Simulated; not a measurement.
# MoSi₂: electron bands, by element

MoSi₂, tetragonal, space group I4/mmm (No. 139), with a = 3.200 Å and c = 7.861 Å. An r²SCAN calculation by the program (a plane-wave cutoff of 500 eV and 16 × 16 × 16 k-points). The size of the dots shows how much of each state lies on each element, as shares of the weight projected on atoms.

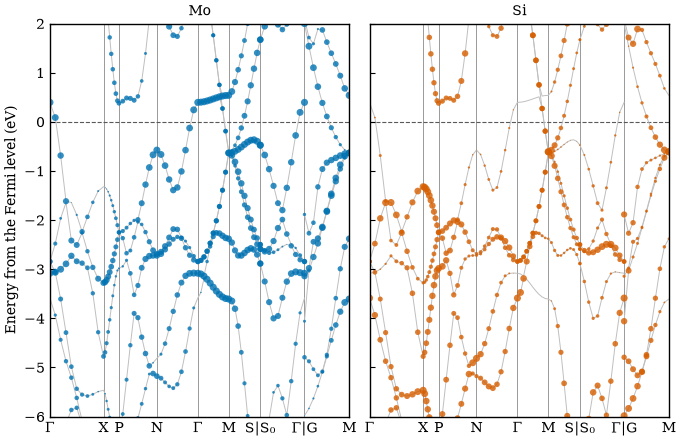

Within 0.3 eV of the Fermi level the states on these lines have 68 % of their weight on Mo and 32 % on Si. The run leaves out spin–orbit coupling, which splits some of these bands by up to a few tenths of an eV.

The run (SCF, bands and DOS, r2SCAN, Si2Mo, 3 atoms, k-mesh 16×16×16, cutoff 500 eV, dense mesh 28×28×28) took 54 s on 2 threads of Arm Neoverse V2, shared host.
